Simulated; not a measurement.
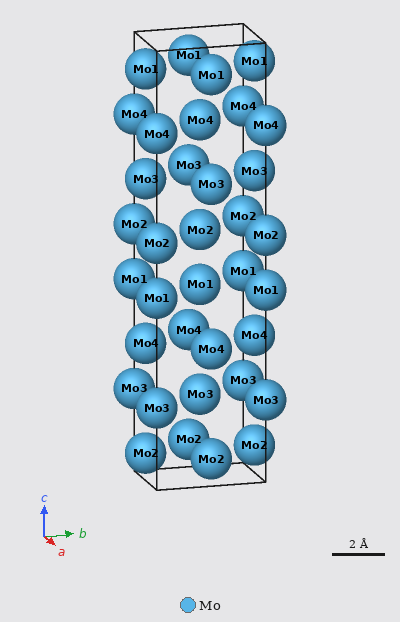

*The input geometry (spheres-only view of the cell 4 times as large as that of the calculation, set on its symmetry axes, seen slightly off an axis; atoms are numbered from 1 in the order of the input).*

## Single-point calculation of Mo

- system: Mo (4 atoms in the cell)
- method: DFT PBE, scalar-relativistic, plane waves, PAW, no spin polarisation

The structure derives from an entry of the Crystallography Open Database. It belongs to a series of runs on one base structure; here: the crystal above the cut slid by 0.5 of the vector 1 a1 + -1 a2 (4.443 Å). Figures and captions count atoms from 1; the log counts them from 0 in places.

The program's output
```
Warning: crystal.symmetry: narrowed to the stabiliser of the k-point mesh — unitary ops 8 → 4; excluded 4 operations that carry a point of the 18×18×6 mesh (shift [0, 0, 0]) off the mesh (the run samples exactly the mesh kpoints.mp_grid names, as under crystal.symmetry.detect: false, and its converged state has the mesh's symmetry, not the crystal's; ε∞, the Born charges and the force constants of a linear response (`dielectric:` by the response, `phonons.method: dfpt`) are averaged over those of the crystal's operations that the state keeps within a tolerance, where `mesh_tensors`, `unaveraged_element` or `gamma_mean_max_change_ev_ang2` stands beside them; a row that `dielectric.field_direction` solves alone is averaged likewise, with nothing beside; a Γ-centred mesh of equal divisions is mapped onto itself by every operation and keeps the whole group, as does a half-shifted one under kpoints.further_shifts: images)
Engine: dft, x86_64-unknown-linux-gnu
Pseudopotentials: kind: paw
Pseudopotential: Mo, paw, valence charge 14, recommended cutoff 420 eV (normal), Mo.paw
Functional definition: PBE
  parameter kappa = 0.804
  parameter beta = 0.06672455060314922
  exchange = pbe_x(kappa = kappa, mu = beta*pi^2/3)
  correlation = pbe_c(beta = beta)
Crystal: 4 atoms, lattice volume = 62.037 Å³
Basis set: ecut = 420 eV, 1235 PW (Γ), exchange–correlation on 40×40×128 points (8 copies of the dense FFT grid, shifted against one another)
Bands: 34, of which v1, the nominal top of the filled ones, is band 28 counted from 1 (27 counted from 0)
Symmetry: 4 space group operations
k-points: 524 of 1944
Non-local potential: Mo, projectors of the file, l = 0: 3, l = 1: 2, l = 2: 2, l = 3: 1
PAW form: soft (Blöchl's): semilocal exchange-correlation on the pseudo side does not see the compensation charge
PAW one-centre angular grid: Mo, 590 points (default); XC on 64 Gauss nodes
Initial density: superposition of atomic densities (neutral atoms: chi_scale 0, normalization atom), corrected by the library's trained network
Initial wavefunctions: pseudopotential atomic-orbital guess
Functional: x = pbe(κ = 0.804, μ = 0.2195149727645171), c = pbe(β = 0.06672455060314922)
SCF iter   1: F=—  HF=-19822.608095 eV  |F-HF|=—  |Δ(HF+E_count)|=         —  Δρ=1.87e-2  dr2=1.26e0  ethr=1.77e-3  ⟨swp⟩=5.0  Hψ=62538  notcnv=0
preconditioner: auto → Kerker (q_TF=auto, 2.682 Å⁻¹)  [metal: Δε(μ)=0.003 eV  Ē_g=4.451 eV  σ=0.150 eV  W_gap=0.01  n_scr=22 (ndim 8)  ℏωp=23.1 eV  f_vac=0.000  D(μ)=2.82/eV (n_scr^D=26)]
SCF iter   2: F=—  HF=-19822.563986 eV  |F-HF|=—  |Δ(HF+E_count)|=   4.41e-2  Δρ=9.20e-3  dr2=3.69e-1  ethr=1.77e-3  ⟨swp⟩=1.0  Hψ=22008  notcnv=0
SCF iter   3: F=—  HF=-19822.546825 eV  |F-HF|=—  |Δ(HF+E_count)|=   1.72e-2  Δρ=1.19e-3  dr2=2.74e-3  ethr=6.60e-4  ⟨swp⟩=1.1  Hψ=17427  notcnv=0
SCF iter   4: F=—  HF=-19822.546408 eV  |F-HF|=—  |Δ(HF+E_count)|=   4.17e-4  Δρ=2.98e-4  dr2=5.85e-4  ethr=4.89e-6  ⟨swp⟩=2.2  Hψ=24418  notcnv=0
SCF iter   5: F=—  HF=-19822.546375 eV  |F-HF|=—  |Δ(HF+E_count)|=   3.24e-5  Δρ=1.04e-4  dr2=1.92e-5  ethr=1.04e-6  ⟨swp⟩=1.5  Hψ=17850  notcnv=0
SCF iter   6: F=—  HF=-19822.546370 eV  |F-HF|=—  |Δ(HF+E_count)|=   5.20e-6  Δρ=1.80e-5  dr2=2.51e-7  ethr=3.43e-8  ⟨swp⟩=1.3  Hψ=18258  notcnv=0  defer=1
SCF iter   7: F=-19822.546370 eV  HF=-19822.546370 eV  |F-HF|=3.58e-9  |Δ(HF+E_count)|=   2.99e-8  Δρ=2.78e-6  dr2=6.67e-9  ethr=1.79e-10  ⟨swp⟩=10.2  Hψ=107927  notcnv=0
the search or the solves at the SCF's close seem to have found levels that the self-consistency loop had missed (the run counts 1). By its estimate they hold under 1e-12 electrons; where the run keeps them, the occupations were computed again with them
SCF 1 converged in 7 iterations: F = -19822.546370 eV  dr2 = 6.67e-9
  greatest PAW one-centre occupation: 0.998 electrons in one spin orbital (limit 2), on the Mo atom at site 1 (counted from 0), in its partial waves of l = 0
```

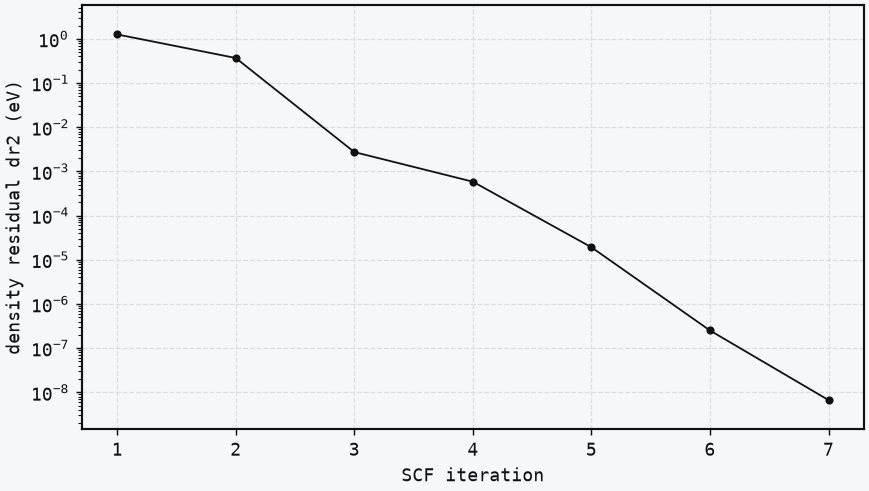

*Convergence of the self-consistent field: density residual dr2 against the SCF iteration.*

The residual falls at every step.

```
SCF converged after 7 iterations
Free energy (F): -19822.546370 eV
Harris-Foulkes:  -19822.546370 eV  (|F-HF|=3.58e-9)
Internal energy: -19822.510089 eV  (E = F + TS)
E sigma→0 (E₀):  -19822.528229 eV
Entropy (-TS):   -0.036281 eV (-9.070 meV/atom)
Fermi energy:    21.187384 eV
--- Per-component energies (eV) ---
  E_band       = -207.792270
  E_kinetic    = 1773.022100
  E_local      = -3192.577452  (includes V_loc(G=0)·N_el)
  E_nonlocal   = 575.313562
  E_hartree    = 1066.902460
  E_xc         = -735.948187
  E_vxc        = -918.767937  (∫ρ·V_xc dr)
  E_paw        = -12807.054211  (= ΣΔE_a)
  E_vpaw       = -578.587800  (= ΣTr[D̂ρ^β])
  E_aug_tail   = 0.000170  (compensation charges beyond the density's cutoff)
  E_ewald      = -6502.168531
  E_smearing   = -0.036281  (= −TS)
  E_closure    = 0.000000  (closes the sum)
  Σ components = -19822.546370   (vs F -19822.546370, Δ=0.00e0)
--- Forces (eV/Å), atoms counted from 1 ---
  atom   1  Mo     0.00000000    -1.80814958    -1.80815718
  atom   2  Mo     0.00000000     1.80814958     1.80815718
  atom   3  Mo     0.00000000     0.11753742     0.11660814
  atom   4  Mo     0.00000000    -0.11753742    -0.11660814
  max |Σ_I F_I| component: 2.22e-16 eV/Å
--- Stress (GPa, compression-positive) ---
        6.516117       0.000000       0.000000
        0.000000      15.052241       4.463287
        0.000000       4.463287      15.064872
  P = ⅓ Tr σ = 12.2111 GPa (122.111 kbar)
--- Band table (eV; the first three rows and the last of 524) ---
  k-point 0: bands = ["-40.0212", "-39.8684", "-39.8298", "-39.3702", "-15.1894", "-14.2529", "-13.8092", "-13.6659", "-13.5303", "-13.3127", "-13.3066", "-13.3036", "-13.1378", "-13.0904", "-12.8414", "-12.5389", "14.1049", "15.4980", "15.9498", "16.7133", "18.0634", "18.1623", "18.7647", "19.4972", "19.6505", "19.7715", "20.3948", "20.5515", "20.9790", "21.5957", "22.3737", "22.4606", "22.5644", "22.9709"]
  k-point 1: bands = ["-40.0175", "-39.8865", "-39.8149", "-39.3708", "-15.1758", "-14.3184", "-13.7449", "-13.6726", "-13.5144", "-13.3173", "-13.3127", "-13.3066", "-13.1378", "-13.0860", "-12.8414", "-12.5514", "14.1791", "15.3792", "15.8918", "16.8064", "17.9668", "18.3068", "18.7169", "19.3162", "19.7847", "19.8489", "20.0961", "20.9847", "21.0165", "21.5972", "22.2728", "22.5501", "22.6067", "22.9241"]
  k-point 2: bands = ["-40.0084", "-39.9120", "-39.7973", "-39.3720", "-15.1456", "-14.4246", "-13.6836", "-13.6425", "-13.4789", "-13.3499", "-13.3127", "-13.3066", "-13.1378", "-13.0779", "-12.8414", "-12.5779", "14.3916", "15.0789", "15.7970", "16.9998", "17.8849", "18.5299", "18.5732", "19.0537", "19.8736", "19.9085", "20.0070", "21.2103", "21.6001", "21.6036", "22.1340", "22.3210", "22.7425", "22.9537"]
  k-point 523: bands = ["-39.7569", "-39.6509", "-39.6002", "-39.1458", "-14.8516", "-14.6737", "-14.4373", "-14.3625", "-14.1860", "-14.0471", "-13.9929", "-13.9892", "-13.7790", "-13.6315", "-13.5670", "-12.4236", "15.5889", "15.8929", "16.1616", "16.2354", "17.5875", "17.7541", "18.0916", "18.4331", "18.5374", "20.3334", "22.0745", "22.9185", "22.9977", "23.2346", "23.5709", "23.9784", "25.3796", "25.4885"]
```

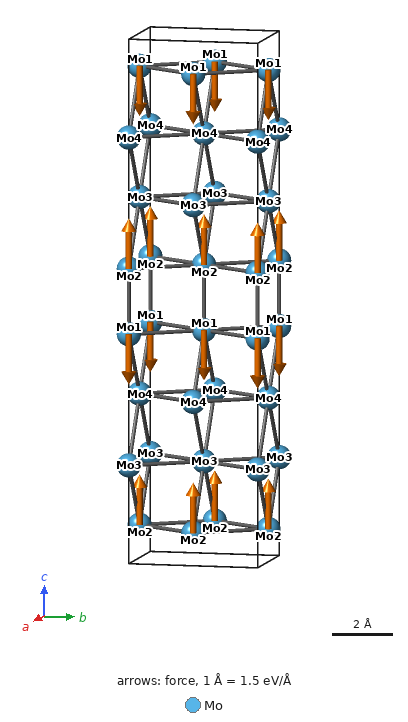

*Forces on the atoms as orange arrows (ball-and-stick view of the cell 4 times as large as that of the calculation, set on its symmetry axes, seen slightly off an axis; atoms are numbered from 1 in the order of the input); the smallest are left out.*

The largest act on Mo1, Mo2 (2.56 eV/Å). The geometry is not a stationary point of this energy.

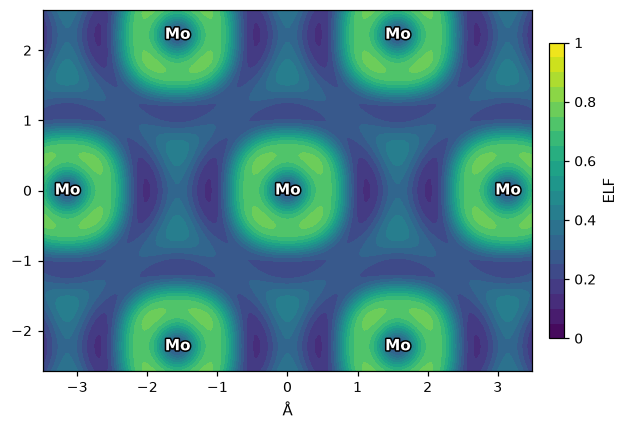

*Electron localisation function on the (001) plane of the conventional cell.*

The section cuts through Mo sites. The strong features right at Mo lie inside the PAW spheres (semicore, d or f shells) and say nothing about bonding. In a PAW calculation such maps are meaningful between the atoms, not at the nuclei.

This output came from the following input.

The input
```yaml
crystal:
  lattice:
    - [-1.571, 1.571, -1.571]
    - [-1.571, -1.571, 1.571]
    - [0.0, 7.855, 4.713]
  atoms:
    - { symbol: Mo, position: [-0.4375, 0.4375, 0.875] }
    - { symbol: Mo, position: [0.4375, 0.5625, 0.125] }
    - { symbol: Mo, position: [-0.1875, 0.1875, 0.375] }
    - { symbol: Mo, position: [0.1875, 0.8125, 0.625] }
basis:
  ecutwfc: 420
kpoints:
  mp_grid: { grid: [18, 18, 6] }
hamiltonian:
  xc: pbe
scf:
  occupations: { method: gaussian, width: 0.15 }
output:
  forces: true
  stress: true
  eigenvalues: true
  write_density: true
  write_potential: true
  elf: true
  volumetric_format: npy
```

Command:
```bash
dft run input.yaml --threads 2 --pin off --max-ram 5120MiB --backend cpu --events-out ev --progress --plain --runs-dir out
```

Summary

| quantity | value |
| --- | --- |
| outcome | converged |
| space group (tolerance 0.01 Å) | Fmmm (69) |
| electrons treated | 56 |
| free energy | −19822.5464 eV |
| Fermi energy | 21.187 eV |
| gap on the k-point mesh | none (metallic) |
| pressure | 12.21 GPa |
| largest force (length of the vector) | 2.557 eV/Å |
| hardware | 2 threads of Intel Xeon (Granite Rapids), 176 GiB of memory available, shared host |
| wall time | 23 s (CPU time 45 s) |
| peak memory | 0.93 GiB |

Notes

Warnings of the run: the k-point mesh lowers the symmetry that the run can use.
